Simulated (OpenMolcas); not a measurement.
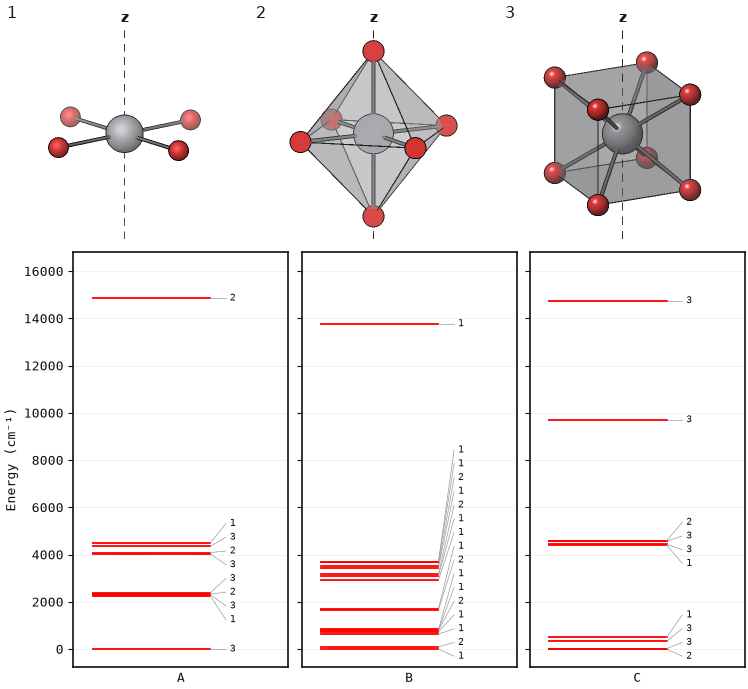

V³⁺ (3d²) among point charges in three arrangements (top) and its lowest levels in each (bottom, numbers are degeneracies). The calculation used state-averaged CASSCF, active space 2 electrons in the shell 3d, basis ANO-RCC-VTZP, DKH2 scalar Hamiltonian, spin-orbit coupling by RASSI with atomic mean-field integrals (OpenMolcas).

(1) 4 point charges of −1 e at 2.22 Å, arranged as: square (D4h)
(2) 6 point charges of −2.2 e at 2.06 Å, arranged as: octahedron (Oh)
(3) 8 point charges of −1.28 e at 2.14 Å, arranged as: cube (Oh)

**Match the level schemes to the arrangements.**

A is (3). The ground level is T₂, 3-fold degenerate, 100 % from states of spin multiplicity 3. The next level lies at 2,250 cm⁻¹ (A₂). B is (1). The ground level is A₁, non-degenerate, 100 % from states of spin multiplicity 3. The next level lies at 97 cm⁻¹ (E). C is (2). The ground level is E, doubly degenerate, 100 % from states of spin multiplicity 3. Its principal g values are all close to zero. The next level lies at 19 cm⁻¹ (T₂).

Note: point charges lack covalency, field too small at true ligand charges.

Timing: 3 timed runs behind this took 3.6 to 10 s of wall time each, on one thread (processor not recorded).
